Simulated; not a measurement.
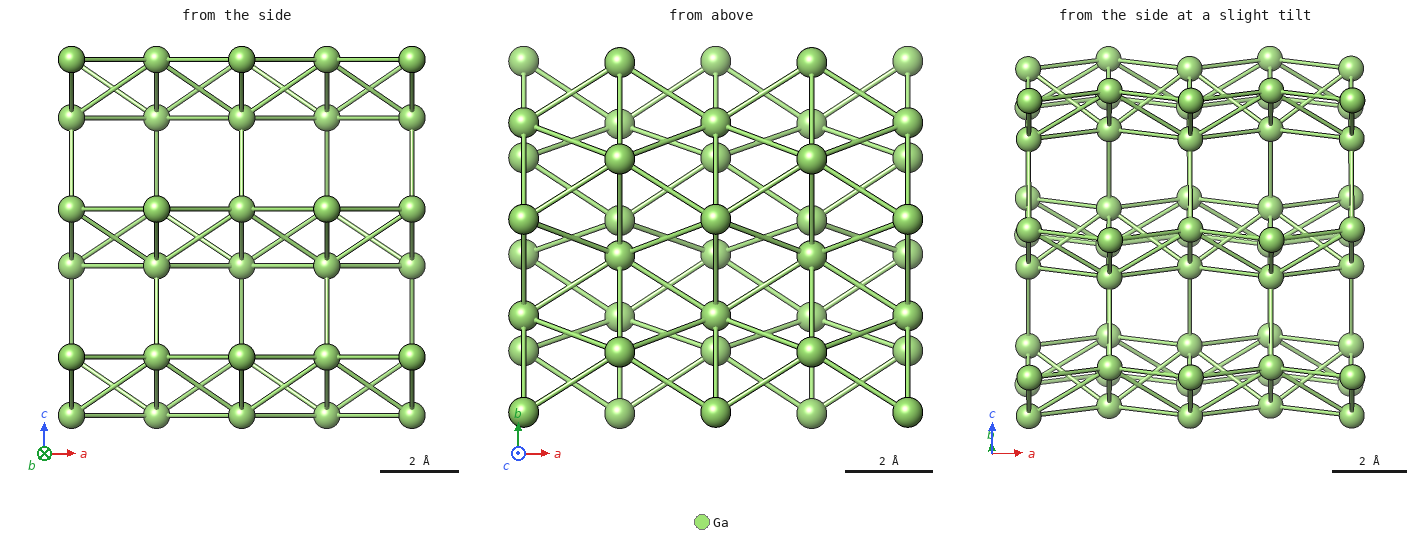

A ball-and-stick picture of a periodic slab, seen from the side, from above and from the side at a slight tilt. The surface normal points up in side views; the vacuum is left out. 2×2 cells are drawn in the plane, with atoms at the edges repeated.

The cell holds 12 Ga. The slab was cut from bulk Ga (Cmce).

### How thick is it?

About 9 Å from the lowest to the highest atom.

### What is the order of the atomic planes, starting from the top?

Six planes: Ga / Ga / Ga / Ga / Ga / Ga.

### Which crystal face is exposed?

(0 1 0).

Results below were computed with DFT LDA, scalar-relativistic, plane waves, PAW; the settings were an energy cutoff of 420 eV, k-grid 8×8×1, Gaussian smearing of 0.1 eV, no spin polarisation.

### What work functions does the calculation give?

4.75 eV on both faces.

The model was built from a structure based on an entry of the Materials Project, from which, or from its relaxed cell, a slab was cut. The atoms were relaxed in a fixed cell with the program, DFT LDA, scalar-relativistic, plane waves, PAW.

The LDA relaxation behind this (12 atoms in its input) took 2.6 min of wall time on 4 threads of Intel Xeon Platinum 8259CL (Skylake/Cascade Lake), with a peak memory of 1.7 GiB. The host was shared, and the program was a development build.
